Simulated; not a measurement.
The system is EuSi3Rh, space group I4mm.

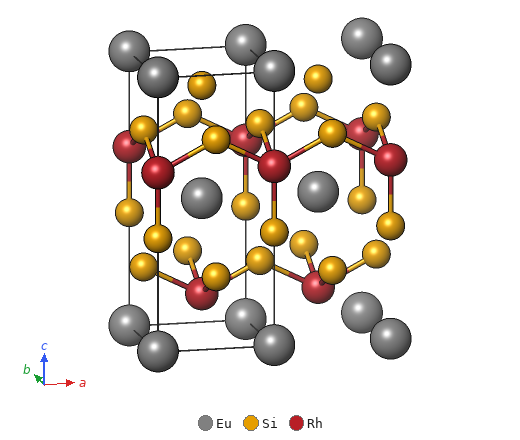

The structure (europium grey, silicon orange, rhodium red). 2×1×1 conventional cells are drawn. Some periodic images of atoms are drawn too.

The structure is tetragonal, space group I4mm (No. 107). Conventional cell: a = 4.211 Å, b = 4.211 Å, c = 9.885 Å, α = 90.00°, β = 90.00°, γ = 90.00°. Nearest to Eu lie 12 Si at 3.10 to 3.33 Å and 5 Rh at 3.34 to 3.44 Å. Si has 1 Rh at 2.38 Å and 4 Si at 2.58 Å and 4 Eu at 3.10 Å nearest. Nearest to Si lie 2 Rh at 2.36 Å and 6 Si at 2.58 to 2.98 Å and 4 Eu at 3.17 to 3.33 Å. Nearest to Rh lie 5 Si at 2.36 to 2.38 Å and 5 Eu at 3.34 to 3.44 Å. Farther neighbours are not listed.

```xyz
5
Lattice="-2.1054 2.1054 4.9425 2.1054 -2.1054 4.9425 2.1054 2.1054 -4.9425" Properties=species:S:1:pos:R:3 pbc="T T T"
Eu    0.0000    0.0000    0.0257
Si    0.0000    0.0000    4.0930
Si    2.1054    0.0000    2.6032
Si    0.0000    2.1054    2.6032
Rh    0.0000    0.0000    6.4711
```

Computed with an electronic-structure code: PBEsol with U = 6 eV on Eu f; plane-wave spin-polarised DFT, collinear, default PAW files, self-consistent single point. Run with cutoff 420 eV, 12×12×12 k-mesh, Fermi-Dirac occupations, smearing width 0.05 eV, search for lower states off, initial order ferro +, supercell matrix ([1, 0, 0], [0, 1, 0], [0, 0, 1]), start orbitals atoms, PAW set soft 2, starting moments 7 0 0 0 0 μB. The run is spin-polarised. Functional: PBEsol with U = 6 eV on Eu f. The cell is a computed entry of a database, at its computed volume; whether it is the phase that this substance takes at low temperature was not checked, so the results belong to this structure alone. The program's own search for lower states was off in the run that this rests on. The 4f shell is half filled, so it carries no orbital moment to first order.

Q: Predict the site moment.

By Hund's rule a half-filled 4f shell holds seven parallel spins, so Eu carries about 7 μB. The site moments add up to 6.77 μB, near the cell's 6.93 μB; the rest lies between the atoms. Symmetry leaves 4 kinds of site among the 5 atoms, and equivalent atoms carry values of equal size. Of the site moment by atom, the largest in size is 6.83 μB, on Eu1.

Site moment by atom:

```csv
atom,site moment (μB)
Eu1,6.83
Si2,-0.01
Si3,-0.02
Si4,-0.02
Rh5,-0.02
```

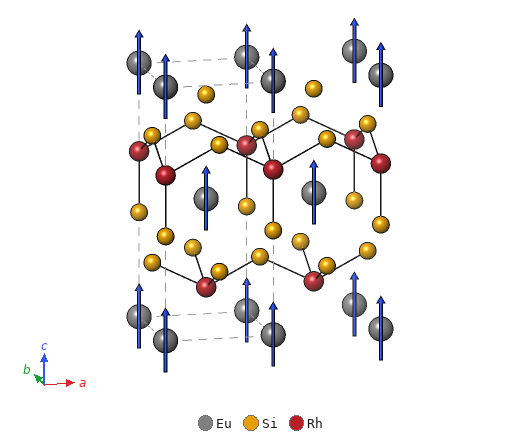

Site moment as arrows, the longest 6.83 μB. Up and down stand for the sign. Arrows give size and sign along the axis of quantisation, drawn up and down the page. 2×1×1 conventional cells are drawn.

Measured cost: 67 s on 4 threads of Arm Neoverse V1, shared host (SCF, PBEsol+U, spin-polarised, EuSi3Rh, 5 atoms, k-mesh 12×12×12, cutoff 420 eV).

[Logs and program files are shortened in this print: banners, set-up blocks, solver, clock and traceback lines can be left out without a mark of their own.]

[Logs are printed without paths, hosts, clocks, repeated set-up lines and the standing remarks that a program may print on its own settings, such as how far it seeks lower states.]

[Hosts, paths, dates, database ids (printed as entryN), source tags and the programs' standing remarks are cut or masked in the printed files.]

[Where a cell is said to come from a database of computed structures, the database is the Materials Project.]
